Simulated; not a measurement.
# A series of single points on WS₂

System: WS₂ (6 atoms in the cell).
Method: Kohn-Sham DFT of a periodic cell, PBE, built-in PAW earlier set, no spin polarisation.

The 6 runs differ only in the geometry, by an even scaling of the cell at fixed fractional positions. The structure derives from an entry of the Crystallography Open Database.

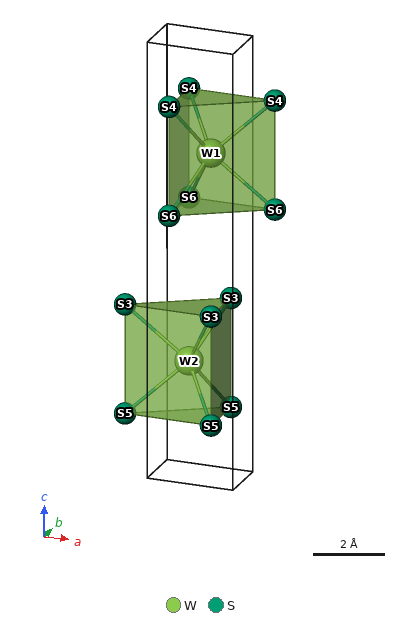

Figure 1. The structure of run 4 (polyhedral view of the cell of the calculation, seen slightly off an axis; polyhedra are completed across the faces of the cell; atoms are numbered from 1 in the order of the input).

## Input of run 4
```yaml
crystal:
  lattice:
    - [3.18, 0.0, 0.0]
    - [-1.59, 2.753960784, 0.0]
    - [0.0, 0.0, 12.5]
  atoms:
    - { symbol: W, position: [0.6666666667, 0.3333333333, 0.75] }
    - { symbol: W, position: [0.3333333333, 0.6666666667, 0.25] }
    - { symbol: S, position: [0.6666666667, 0.3333333333, 0.375] }
    - { symbol: S, position: [0.3333333333, 0.6666666667, 0.875] }
    - { symbol: S, position: [0.6666666667, 0.3333333333, 0.125] }
    - { symbol: S, position: [0.3333333333, 0.6666666667, 0.625] }
hamiltonian:
  xc: pbe
  pseudopotentials: { kind: paw, source: dft }
kpoints:
  mp_grid: { grid: [10, 10, 3] }
scf:
  occupations: { method: fermi_dirac, width: 0.05 }
output:
  forces: true
  stress: true
  eigenvalues: true
```

Command:
```bash
dft run input.yaml --threads 2 --pin off --max-ram 5120MiB --backend cpu --events-out ev --progress --plain --runs-dir out
```

Lattice vectors (Å) and fractional positions of run 4:
```
   3.180000    0.000000    0.000000
  -1.590000    2.753961    0.000000
   0.000000    0.000000   12.500000
W   0.666667  0.333333  0.750000
W   0.333333  0.666667  0.250000
S   0.666667  0.333333  0.375000
S   0.333333  0.666667  0.875000
S   0.666667  0.333333  0.125000
S   0.333333  0.666667  0.625000
```

Run 3 differs from it as follows:
```diff
-    - [3.18, 0.0, 0.0]
-    - [-1.59, 2.753960784, 0.0]
-    - [0.0, 0.0, 12.5]
+    - [3.158657075, 0.0, 0.0]
+    - [-1.5793285375, 2.7354772688, 0.0]
+    - [0.0, 0.0, 12.4161048547]
```

## Results, with one run withheld

```csv
run,volume per atom (Å³),"free energy per atom, from the lowest run given (meV)",pressure (GPa),gap on the mesh (eV)
1,17.150,55.38,13.92,1.06
2,17.515,28.63,9.65,1.08
3,17.880,?,?,?
4,18.245,1.82,2.37,1.12
5,18.610,0.00,−0.73,1.14
6,19.340,15.79,−6.02,1.16
```

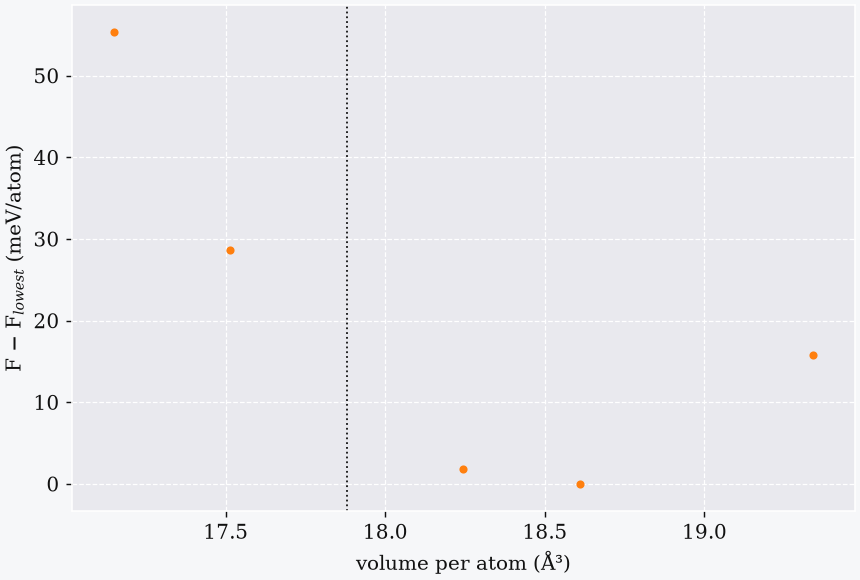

Figure 2. Free energy per atom of the runs given; the dotted line marks run 3.

Fit the runs given and predict run 3.

A cubic polynomial in V^(−2/3) (the Birch–Murnaghan form), fitted to the 5 runs given, misses them by under 0.01 meV per atom. With x = V^(−2/3) − 0.14482 Å⁻², it reads F = 3.5851 + 3851.4 x + 9.8173e+05 x² + 1.1716e+06 x³ (meV per atom). At run 3 it gives 11.09 meV per atom, and the run itself gives 11.08. The slope of the fit gives a pressure −dF/dV of 5.82 GPa there, and the run prints 5.82 GPa. The fit has its minimum at 18.521 Å³ per atom, where V d²F/dV² gives 153 GPa. Cell shape and fractional positions are held, so this is the stiffness under even scaling; the relaxed bulk modulus wasn't computed and can be far lower in a crystal of layers, chains or molecules like this one. The gap on the mesh goes, without turning, from 1.06 eV in run 1 to 1.16 eV in run 6; run 3 has 1.10 eV. These are gaps of this functional on this mesh, which can miss the band edges; they aren't the measured gap.

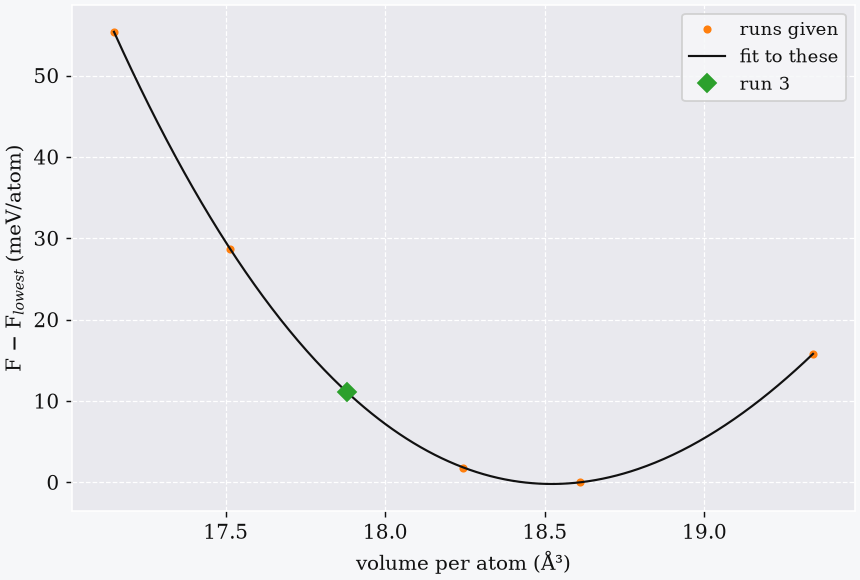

Figure 3. The fit and the withheld run.

## Output, shortened to warnings, some set-up lines, iterations and results (run 3)
```
Basis set: ecut = 760 eV, 5101 PW (Γ), exchange–correlation on 64×64×250 points (8 copies of the dense FFT grid, shifted against one another)
Symmetry: 24 space group operations
k-points: 28 of 300
Initial density: superposition of atomic densities (chi_scale 0.1, normalization cell, long waves kept (reshape's long-wave potential 0.04 eV rms))
[...]
SCF iter   1: F=—  HF=-39376.195987 eV  |F-HF|=—  |Δ(HF+E_count)|=         —  Δρ=4.15e-2  dr2=3.48e0  ethr=3.10e-3  ⟨swp⟩=9.3  Hψ=6307  notcnv=0
SCF iter   2: F=—  HF=-39375.462123 eV  |F-HF|=—  |Δ(HF+E_count)|=   7.34e-1  Δρ=2.36e-2  dr2=5.73e-1  ethr=3.10e-3  ⟨swp⟩=3.3  Hψ=2122  notcnv=0  defer=53
SCF iter   3: F=—  HF=-39375.356413 eV  |F-HF|=—  |Δ(HF+E_count)|=   1.06e-1  Δρ=9.87e-3  dr2=2.25e-1  ethr=7.17e-4  ⟨swp⟩=3.4  Hψ=2143  notcnv=0  defer=53
SCF iter   4: F=—  HF=-39375.326456 eV  |F-HF|=—  |Δ(HF+E_count)|=   3.00e-2  Δρ=3.57e-3  dr2=1.34e-2  ethr=2.81e-4  ⟨swp⟩=4.0  Hψ=2350  notcnv=0  defer=56
SCF iter   5: F=—  HF=-39375.327227 eV  |F-HF|=—  |Δ(HF+E_count)|=   7.71e-4  Δρ=1.21e-3  dr2=1.56e-3  ethr=1.68e-5  ⟨swp⟩=2.0  Hψ=2371  notcnv=0  defer=56
SCF iter   6: F=—  HF=-39375.327337 eV  |F-HF|=—  |Δ(HF+E_count)|=   1.10e-4  Δρ=3.86e-4  dr2=2.12e-4  ethr=1.95e-6  ⟨swp⟩=2.0  Hψ=2178  notcnv=0  defer=56
SCF iter   7: F=—  HF=-39375.327575 eV  |F-HF|=—  |Δ(HF+E_count)|=   2.38e-4  Δρ=1.47e-4  dr2=5.11e-5  ethr=2.65e-7  ⟨swp⟩=3.1  Hψ=2875  notcnv=0  defer=56
SCF iter   8: F=—  HF=-39375.327042 eV  |F-HF|=—  |Δ(HF+E_count)|=   5.33e-4  Δρ=2.82e-5  dr2=1.35e-6  ethr=6.39e-8  ⟨swp⟩=2.0  Hψ=1675  notcnv=0  defer=56
SCF iter   9: F=-39375.327044 eV  HF=-39375.327044 eV  |F-HF|=4.78e-8  |Δ(HF+E_count)|=   1.56e-6  Δρ=4.58e-6  dr2=2.11e-8  ethr=1.25e-10  ⟨swp⟩=12.0  Hψ=8596  notcnv=0
SCF 1 converged in 9 iterations: F = -39375.327044 eV  dr2 = 2.11e-8
SCF converged after 9 iterations
Free energy (F): -39375.327044 eV
Harris-Foulkes:  -39375.327044 eV  (|F-HF|=4.78e-8)
Internal energy: -39375.327043 eV  (E = F + TS)
E sigma→0 (E₀):  -39375.327044 eV
Entropy (-TS):   -0.000000 eV (-0.000 meV/atom)
Fermi energy:    13.648950 eV
--- Per-component energies (eV) ---
  E_band       = -739.397499
  E_kinetic    = 1978.670300
  E_local      = -28248.905472  (includes V_loc(G=0)·N_el)
  E_nonlocal   = 3548.506388
  E_hartree    = 10429.699924
  E_xc         = -866.945561
  E_vxc        = -976.197180  (∫ρ·V_xc dr)
  E_paw        = -17507.356535  (= ΣΔE_a)
  E_vpaw       = 2099.132244  (= ΣTr[D̂ρ^β])
  E_aug_tail   = -0.000081  (compensation charges beyond the density's cutoff)
  E_ewald      = -8708.996007
  E_smearing   = -0.000000  (= −TS)
  E_closure    = 0.000000  (closes the sum)
  Σ components = -39375.327044   (vs F -39375.327044, Δ=0.00e0)
--- Forces (eV/Å), atoms counted from 1 ---
  atom   1  W      0.00000000    -0.00000000     0.00000000
  atom   2  W      0.00000000     0.00000000    -0.00000000
  atom   3  S      0.00000000     0.00000000     0.50487272
  atom   4  S     -0.00000000    -0.00000000     0.50487272
  atom   5  S      0.00000000     0.00000000    -0.50487272
  atom   6  S     -0.00000000    -0.00000000    -0.50487272
  max |Σ_I F_I| component: 2.87e-16 eV/Å
--- Stress (GPa, compression-positive) ---
        5.097406       0.000000      -0.000000
        0.000000       5.097406      -0.000000
       -0.000000      -0.000000       7.270607
  P = ⅓ Tr σ = 5.8218 GPa (58.218 kbar)
```

Notes: Spin–orbit coupling is left out, which matters for W.

Cost: 6 timed runs behind this (PBE single point; inputs of 6 atoms) took 10 to 14 s of wall time each (median 12 s), on 2 threads of Arm Neoverse V1. The hosts were shared with other jobs. The program was a development build.
